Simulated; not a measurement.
# How the atoms of NaLaS₂ vibrate

NaLaS₂, trigonal, space group R3̄m (No. 166); a = 4.152 Å and c = 19.159 Å. The arrows show how the atoms move in one of the vibrations at the zone centre; half a period later all arrows turn round. Modes computed with LDA by linear response, at the computed lattice constants.

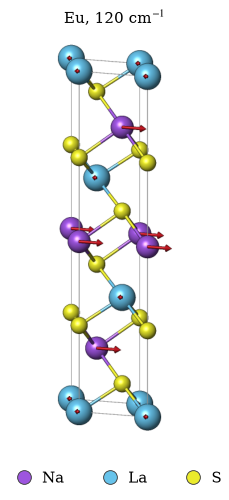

The Eu mode at 120 cm⁻¹ is twofold, so the motion can also point elsewhere; in it Na has 80 % of the kinetic energy.

Whether NaLaS₂ takes this structure at room conditions isn't tested here.

Run time: 4.2 min on 2 threads of Arm Neoverse V2, shared host (DFPT phonons, LDA, NaLaS2, 4 atoms, k-mesh 9×9×9, cutoff 420 eV).
